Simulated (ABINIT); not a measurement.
# Infrared spectrum of CsH from first principles

CsH, cubic, space group Fm3̄m (No. 225), with a = 6.095 Å. The modes were computed with LDA in ABINIT, at the computed lattice constants. Each line is drawn with a width of 10 cm⁻¹, chosen for the plot; the lines are those of transverse modes, and the longitudinal ones of polar modes lie higher.

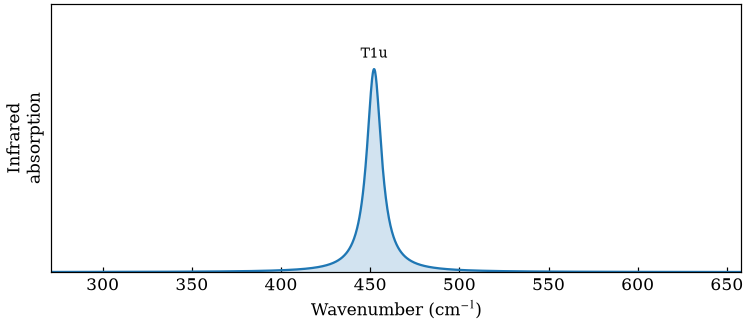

With two atoms in the primitive cell there are 3 optical modes. The two transverse ones lie at 452.2 cm⁻¹; the longitudinal one is lifted by its electric field. The vibrations raise the dielectric constant from 3.64 (electrons alone) to 9.33. By the Lyddane–Sachs–Teller relation the longitudinal partner of the single infrared mode then lies at 724 cm⁻¹.

Cost of the run (ABINIT, zone-centre analysis, LDA, CsH, 2 atoms, k-mesh 6×6×6, cutoff 31 Ha): 0.55 s of wall time on 1 thread of Arm Neoverse N1, shared host. The earlier runs whose files it reads are not counted.
